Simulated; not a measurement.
# Run report: GaFe, single-point calculation

GaFe (P-6m2, 2 atoms in the cell), computed with DFT, LDA, PAW with the program's default frozen-core files, scalar-relativistic, spin-polarised.

The structure derives from a Materials Project entry. It belongs to a series of runs on one base structure; here: collinear moments without spin-orbit coupling, PAW files. Figures and captions count atoms from 1; the log counts them from 0 in places.

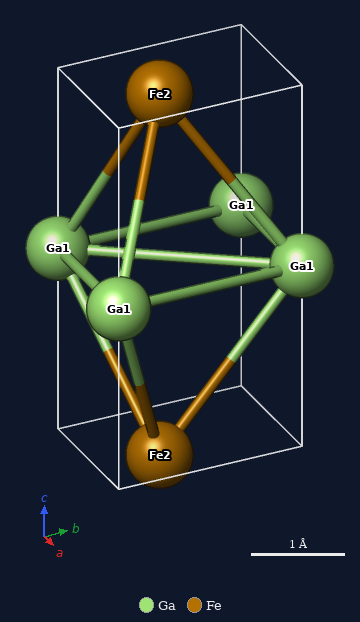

The structure (ball-and-stick view of the cell of the calculation, seen slightly off an axis; atoms are numbered from 1 in the order of the input). Near neighbours in the crystal (not all of them lie inside the picture): Ga has 6 Fe at 2.56 Å and 6 Ga at 2.75 Å; Fe has 6 Fe at 2.75 Å and 6 Ga at 2.56 Å.

The input:
```yaml
crystal:
  lattice:
    - [2.7481305258, 0.0, 0.0]
    - [-1.3740652629, 2.3799508482, 0.0]
    - [0.0, 0.0, 4.030782]
  atoms:
    - { symbol: Ga, position: [0.0, 0.0, 0.5] }
    - { symbol: Fe, position: [0.6666666667, 0.3333333333, 0.0], spin: 3.0 }
magnetization:
  spin_polarized: true
kpoints:
  mp_grid: { grid: [10, 10, 6] }
scf:
  occupations: { method: fermi_dirac, width: 0.1 }
  lower_state_search: "off"
hamiltonian:
  xc: lda
  pseudopotentials: { kind: paw }
output:
  forces: true
  stress: true
  eigenvalues: true
  write_density: true
  write_potential: true
  elf: true
  volumetric_format: npy
```

Run on 3 threads of Arm Neoverse V2, 24 GiB of memory available, shared host.

Command:
```bash
dft run input.yaml --threads 3 --pin off --max-ram 6144MiB --backend cpu --events-out ev --progress --plain --runs-dir out
```

Log:
```
Engine: dft, aarch64-unknown-linux-gnu
Pseudopotentials: kind: paw
Pseudopotential: Ga, paw, valence charge 13, recommended cutoff 420 eV (normal), Ga.paw
Pseudopotential: Fe, paw, valence charge 16, recommended cutoff 420 eV (normal), Fe.paw
Functional definition: SPW92
  exchange = slater_x
  correlation = pw_c
Crystal: 2 atoms, lattice volume = 26.363 Å³
Basis set: ecut = 420 eV, 523 PW (Γ)
Bands: 20, of which v1, the nominal top of the filled ones, is band 15 counted from 1 (14 counted from 0)
Symmetry: 12 space group operations
Space group: P-6m2 (ITA 187), of the structure as read, at distance tolerance 3.0e-5 Å
Magnetic group: BNS 187.209 (UNI 1439), of the structure as read, at distance tolerance 3.0e-5 Å
k-points: 56 of 600 (time reversal used)
Non-local potential: Ga, projectors of the file, l = 0: 2, l = 1: 2, l = 2: 3, l = 3: 1
Non-local potential: Fe, projectors of the file, l = 0: 3, l = 1: 2, l = 2: 3, l = 3: 1
PAW form: soft (Blöchl's): semilocal exchange-correlation on the pseudo side does not see the compensation charge
PAW frozen core: Ga, regenerated for the run's functional, and the local potential with it (the file was generated under x = pbe(κ = 0.804, μ = 0.2195149727645171), c = pbe(β = 0.06672455060314922))
PAW frozen core: Fe, regenerated for the run's functional, and the local potential with it (the file was generated under x = pbe(κ = 0.804, μ = 0.2195149727645171), c = pbe(β = 0.06672455060314922))
PAW one-centre angular grid: Ga, 590 points (default); XC on 64 Gauss nodes
PAW one-centre angular grid: Fe, 590 points (default); XC on 64 Gauss nodes
Initial density: superposition of atomic densities (chi_scale 0.1, normalization cell)
Starting moments: Σ|m| = 3 μB on 1 of 2 sites
Initial wavefunctions: pseudopotential atomic-orbital guess
Functional: x = slater, c = lda
SCF iter   1: F=—  HF=-8127.393113 eV  |F-HF|=—  |Δ(HF+E_count)|=         —  Δρ=6.02e-2 (↑3.34e-2 ↓6.02e-2)  dr2=1.67e0  dr2_m=4.13e-1  M=2.067 μB ∫|m|=2.300 μB  β_m=0.30  ethr=3.10e-3  ⟨swp⟩=4.8  Hψ=8915  notcnv=0
preconditioner: auto → none  [metal: Δε(μ)=0.005 eV  Ē_g=13.671 eV  σ=0.100 eV  W_gap=0.01  n_scr=8 (ndim 8)  ℏωp=33.1 eV  f_vac=0.000  D(μ)=1.80/eV (n_scr^D=22)  sad-step TF]
SCF iter   2: F=—  HF=-8127.164605 eV  |F-HF|=—  |Δ(HF+E_count)|=   2.29e-1  Δρ=4.71e-2 (↑4.71e-2 ↓3.43e-2)  dr2=5.28e-1  dr2_m=3.20e-1  M=2.155 μB ∫|m|=2.414 μB  β_m=0.30  ethr=3.10e-3  ⟨swp⟩=2.0  Hψ=3649  notcnv=0  defer=7
Mixer restart at iter 2: flushing history
spin-set hold released at iteration 2 (the charge has settled, or the pull on large starting moments outlasts its swing): the magnetisation degrees of freedom join the quasi-Newton model from the next iteration; the mixer history was flushed
SCF iter   3: F=—  HF=-8127.039600 eV  |F-HF|=—  |Δ(HF+E_count)|=   1.25e-1  Δρ=3.79e-2 (↑3.79e-2 ↓1.83e-2)  dr2=1.35e-1  dr2_m=1.58e-1  M=2.152 μB ∫|m|=2.421 μB  β_m=0.47  ethr=1.82e-3  ⟨swp⟩=2.4  Hψ=3274  notcnv=0  defer=7
SCF iter   4: F=—  HF=-8127.175401 eV  |F-HF|=—  |Δ(HF+E_count)|=   1.36e-1  Δρ=5.18e-2 (↑1.30e-2 ↓5.18e-2)  dr2=1.01e0  dr2_m=1.18e-1  M=1.951 μB ∫|m|=2.240 μB  β_m=0.30  ethr=4.65e-4  ⟨swp⟩=2.3  Hψ=5258  notcnv=0  defer=6  recentre
SCF iter   5: F=—  HF=-8127.043212 eV  |F-HF|=—  |Δ(HF+E_count)|=   1.32e-1  Δρ=1.91e-2 (↑1.91e-2 ↓1.00e-2)  dr2=2.24e-2  dr2_m=4.91e-2  M=2.037 μB ∫|m|=2.321 μB  β_m=0.42  ethr=4.65e-4  ⟨swp⟩=2.8  Hψ=4616  notcnv=0  defer=5
SCF iter   6: F=—  HF=-8127.060605 eV  |F-HF|=—  |Δ(HF+E_count)|=   1.74e-2  Δρ=7.16e-3 (↑1.79e-3 ↓7.16e-3)  dr2=1.10e-2  dr2_m=2.98e-3  M=1.900 μB ∫|m|=2.181 μB  β_m=0.49  ethr=7.73e-5  ⟨swp⟩=2.8  Hψ=4859  notcnv=0  defer=5
SCF iter   7: F=—  HF=-8127.059358 eV  |F-HF|=—  |Δ(HF+E_count)|=   1.25e-3  Δρ=3.09e-3 (↑1.03e-3 ↓3.09e-3)  dr2=1.90e-3  dr2_m=6.35e-4  M=1.888 μB ∫|m|=2.158 μB  β_m=0.62  ethr=3.79e-5  ⟨swp⟩=1.7  Hψ=2755  notcnv=0  defer=5
SCF iter   8: F=—  HF=-8127.059381 eV  |F-HF|=—  |Δ(HF+E_count)|=   2.34e-5  Δρ=5.28e-4 (↑4.20e-4 ↓5.28e-4)  dr2=2.13e-5  dr2_m=4.11e-5  M=1.885 μB ∫|m|=2.146 μB  β_m=0.77  ethr=6.57e-6  ⟨swp⟩=2.0  Hψ=3045  notcnv=0  defer=5
SCF iter   9: F=—  HF=-8127.059428 eV  |F-HF|=—  |Δ(HF+E_count)|=   4.67e-5  Δρ=1.20e-4 (↑1.20e-4 ↓8.58e-5)  dr2=2.22e-6  dr2_m=8.77e-7  M=1.884 μB ∫|m|=2.142 μB  β_m=0.76  ethr=7.35e-8  ⟨swp⟩=2.1  Hψ=3640  notcnv=0  defer=5
SCF iter  10: F=—  HF=-8127.059428 eV  |F-HF|=—  |Δ(HF+E_count)|=   1.88e-7  Δρ=3.65e-5 (↑2.99e-5 ↓3.65e-5)  dr2=2.73e-8  dr2_m=2.48e-7  M=1.884 μB ∫|m|=2.141 μB  β_m=0.83  ethr=3.45e-10  ⟨swp⟩=6.4  Hψ=14797  notcnv=0
SCF iter  11: F=-8127.059428 eV  HF=-8127.059428 eV  |F-HF|=8.27e-9  |Δ(HF+E_count)|=   9.86e-8  Δρ=6.21e-6 (↑5.09e-6 ↓6.21e-6)  dr2=1.26e-8  dr2_m=3.38e-9  M=1.884 μB ∫|m|=2.142 μB  ethr=9.42e-11  ⟨swp⟩=7.0  Hψ=11882  notcnv=0
SCF 1 converged in 11 iterations: F = -8127.059428 eV  dr2 = 1.26e-8
  greatest PAW one-centre occupation: 1.003 electrons in one spin orbital (limit 2), on the Fe atom at site 1 (counted from 0), in its partial waves of l = 1
```

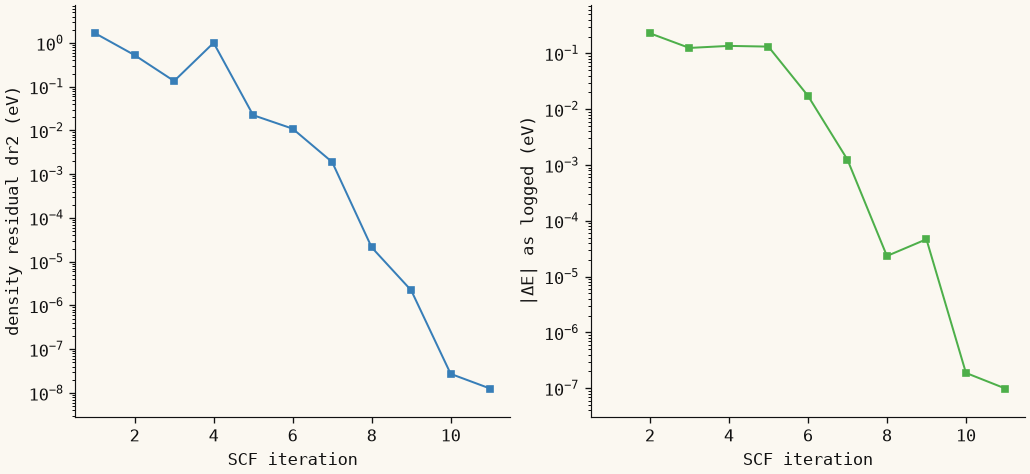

Convergence of the self-consistent field: density residual dr2 and size of the energy change against the SCF iteration. The residual comes down, with one marked jump up, by a factor of about 7, at step 4.

```
SCF converged after 11 iterations
Magnetization: 1.8840 μB (15.4420 up, 13.5580 down)
Absolute magnetization: 2.1379 μB (∫|ρ↑−ρ↓|, with the PAW one-centre terms)
Spin contamination: 0.0544 ħ² per cell (⟨S²⟩ above its minimum at these occupations)
Per-site moments (μB) at R_I (Å): [(-0.05725217572084722, 1.058061133985985), (1.9873571438803423, 1.058061133985985)]
Free energy (F): -8127.059428 eV
Harris-Foulkes:  -8127.059428 eV  (|F-HF|=8.27e-9)
Internal energy: -8127.005095 eV  (E = F + TS)
E sigma→0 (E₀):  -8127.032262 eV
Entropy (-TS):   -0.054333 eV (-27.167 meV/atom)
Fermi energy:    14.940851 eV
--- Per-component energies (eV) ---
  E_band       = -235.060114
  E_kinetic    = 467.867186
  E_local      = -3825.791618  (includes V_loc(G=0)·N_el)
  E_nonlocal   = 649.447738
  E_hartree    = 1697.738713
  E_xc         = -186.565253
  E_vxc        = -210.943563  (∫ρ·V_xc dr)
  E_paw        = -3217.695051  (= ΣΔE_a)
  E_vpaw       = -711.121646  (= ΣTr[D̂ρ^β])
  E_aug_tail   = 0.000615  (compensation charges beyond the density's cutoff)
  E_ewald      = -3714.137440
  E_core_change = 2.130016  (= ΣΔE_core)
  E_smearing   = -0.054333  (= −TS)
  E_closure    = -0.000000  (closes the sum)
  Σ components = -8127.059428   (vs F -8127.059428, Δ=0.00e0)
--- Forces (eV/Å), atoms counted from 1 ---
  atom   1  Ga     0.00000000    -0.00000000     0.00000000
  atom   2  Fe    -0.00000000     0.00000000     0.00000000
  max |Σ_I F_I| component: 3.70e-17 eV/Å
--- Stress (GPa, compression-positive) ---
      -11.510092       0.000000       0.000000
        0.000000     -11.510092       0.000000
        0.000000       0.000000     -16.176398
  P = ⅓ Tr σ = -13.0655 GPa (-130.655 kbar)
--- Band table (eV; the first three rows and the last of 112) ---
  k-point 0 ↑: bands = ["-72.1644", "-38.6495", "-38.5157", "-38.5157", "-0.0644", "-0.0156", "-0.0156", "0.2719", "0.2719", "3.4116", "11.3086", "12.8258", "13.0006", "13.0006", "13.6794", "13.6794", "17.8762", "28.5789", "28.5789", "31.6861"]
  k-point 1 ↑: bands = ["-72.1644", "-38.6498", "-38.5157", "-38.5157", "-0.0590", "-0.0166", "-0.0166", "0.2716", "0.2716", "3.6487", "10.4370", "12.5574", "13.0122", "13.0122", "13.6668", "13.6668", "19.5082", "28.6804", "28.6804", "31.7844"]
  k-point 2 ↑: bands = ["-72.1644", "-38.6505", "-38.5157", "-38.5157", "-0.0486", "-0.0186", "-0.0186", "0.2709", "0.2709", "4.2702", "8.7589", "12.4402", "13.0366", "13.0366", "13.6406", "13.6406", "22.8410", "28.8709", "28.8709", "31.0110"]
  k-point 55 ↓: bands = ["-69.9496", "-36.6086", "-36.4409", "-36.4134", "0.0077", "0.0254", "0.0923", "0.1237", "0.2579", "10.7700", "12.4935", "12.9812", "13.9838", "14.0124", "14.9179", "17.7341", "18.0633", "18.2480", "20.6973", "21.3979"]
```

File v_z.tsv:
```
# z_ang	v_es[eV]	v_tot_up[eV]	v_tot_dn[eV]
# format = dft-planar-average/11
# xc	lda
# density_cutoff_ev	1680
# datasets	Ga=:simpson_from_first_knot:soft:shift=-2981024	Fe=:simpson_from_first_knot:soft:shift=-2091163
# lattice	2.748130526	0.000000000	0.000000000
# lattice	-1.374065263	2.379950848	0.000000000
# lattice	0.000000000	0.000000000	4.030782000
# sites	2
# site	31	-0.000000000	0.000000000	2.015391000
# site	26	1.374065263	0.793316949	0.000000000
0.000000	-3.370239e-1	-1.495019e1	-1.461113e1
0.149288	3.081623e-1	-1.408474e1	-1.372369e1
0.298576	2.190742e0	-1.160231e1	-1.119787e1
0.447865	5.098043e0	-7.862229e0	-7.444366e0
0.597153	8.523610e0	-3.543244e0	-3.181365e0
0.746441	1.163415e1	3.439934e-1	5.863531e-1
0.895729	1.351703e1	2.736677e0	2.840261e0
1.045018	1.366412e1	3.060143e0	3.052372e0
1.194306	1.227031e1	1.531985e0	1.459298e0
1.343594	1.009097e1	-1.035111e0	-1.133691e0
1.492882	7.949073e0	-3.746982e0	-3.848521e0
1.642170	6.263431e0	-6.046462e0	-6.141917e0
1.791459	5.139880e0	-7.656076e0	-7.744840e0
1.940747	4.586756e0	-8.462154e0	-8.547204e0
2.090035	4.586756e0	-8.462154e0	-8.547204e0
2.239323	5.139880e0	-7.656076e0	-7.744840e0
2.388612	6.263431e0	-6.046462e0	-6.141917e0
2.537900	7.949073e0	-3.746982e0	-3.848521e0
2.687188	1.009097e1	-1.035111e0	-1.133691e0
2.836476	1.227031e1	1.531985e0	1.459298e0
2.985764	1.366412e1	3.060143e0	3.052372e0
3.135053	1.351703e1	2.736677e0	2.840261e0
3.284341	1.163415e1	3.439934e-1	5.863531e-1
3.433629	8.523610e0	-3.543244e0	-3.181365e0
3.582917	5.098043e0	-7.862229e0	-7.444366e0
3.732206	2.190742e0	-1.160231e1	-1.119787e1
3.881494	3.081623e-1	-1.408474e1	-1.372369e1
```

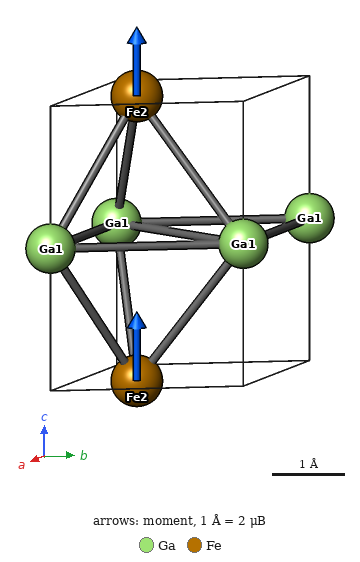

Magnetic moments of the sites as blue arrows (ball-and-stick view of the cell of the calculation, seen slightly off an axis; atoms are numbered from 1 in the order of the input); small moments hardly show. The run is collinear, so the axis drawn is arbitrary. Site moments: Fe2 (1.99 μB); Ga1 (−0.06 μB). They are counted near the atoms and needn't add up to the moment of the cell.

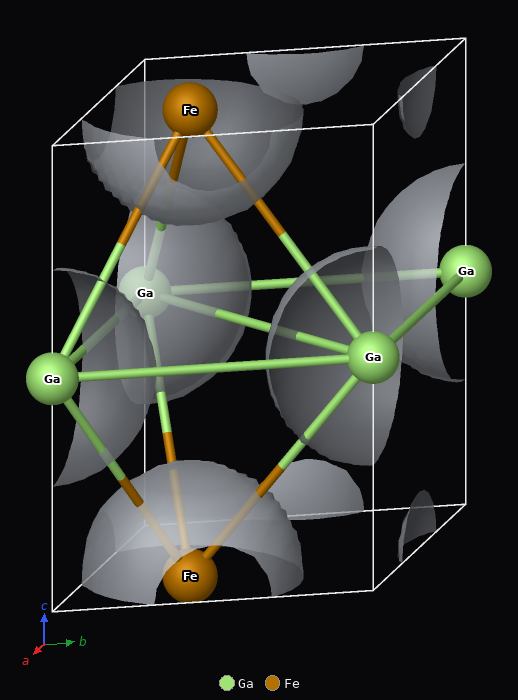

Isosurface of the valence pseudo-density at 0.5 e/Å³ (grey), seen slightly off an axis. Sticks mark near contacts. The outline is the cell set on symmetry axes. At this value the density breaks into separate islands; it holds about 80 % of the electrons treated as valence (semicore included). It is pinched off along the Ga–Fe (2.56 Å), Ga–Ga (2.75 Å) and Fe–Fe (2.75 Å) contacts. On the grid the lowest density along these lines, outside the cores, is 0.31 e/Å³ (Ga–Fe, 2.56 Å), 0.23 e/Å³ (Ga–Ga, 2.75 Å) and 0.25 e/Å³ (Fe–Fe, 2.75 Å). In a PAW calculation such maps are meaningful between the atoms, not at the nuclei.

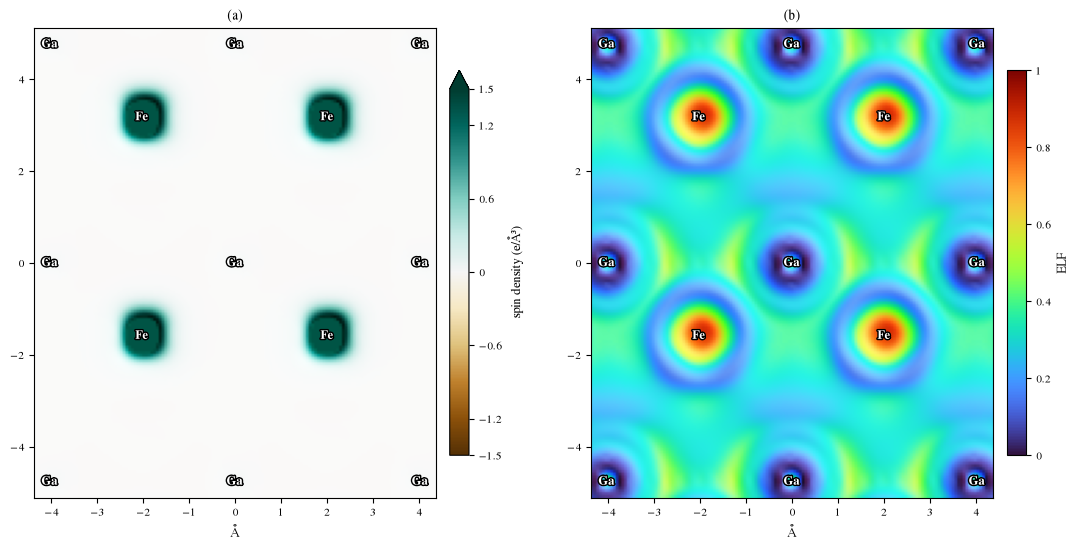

(a) magnetisation density (up minus down); (b) ELF on the (110) plane of the conventional cell. The section cuts through Ga and Fe sites. Ga–Fe (2.56 Å): the ELF is about 0.35 at the midpoint, which marks nearly free electrons, as in a simple metal. The strong features right at Fe lie inside the PAW spheres (semicore, d or f shells) and say nothing about bonding. The cell of the calculation (2 atoms) carries 1.9 μB net.

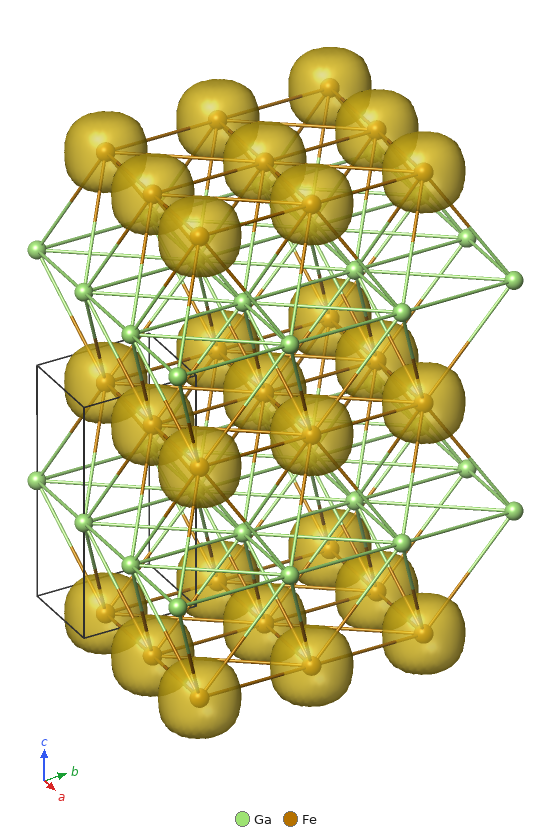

Isosurfaces of the spin density at +0.3 (yellow) and −0.3 e/Å³ (cyan), seen slightly off an axis. Sticks mark near contacts. The outline is the cell set on symmetry axes. The cell of the calculation (2 atoms) carries 1.9 μB net. Only one sign reaches the isovalue.

Key numbers:

- outcome: converged
- space group (tolerance 0.01 Å): P-6m2 (187)
- electrons treated: 29
- free energy: −8127.0594 eV
- Fermi energy: 14.941 eV
- net moment of the cell: 1.88 μB
- integrated absolute moment: 2.14 μB
- pressure: −13.07 GPa
- largest force (length of the vector): under 0.001 eV/Å
- wall time: 4.2 s (CPU time 8.9 s)
- peak memory: 0.33 GiB

Remarks:

The cell is under a tension of 13.1 GPa at this level, so it is not at its equilibrium volume.
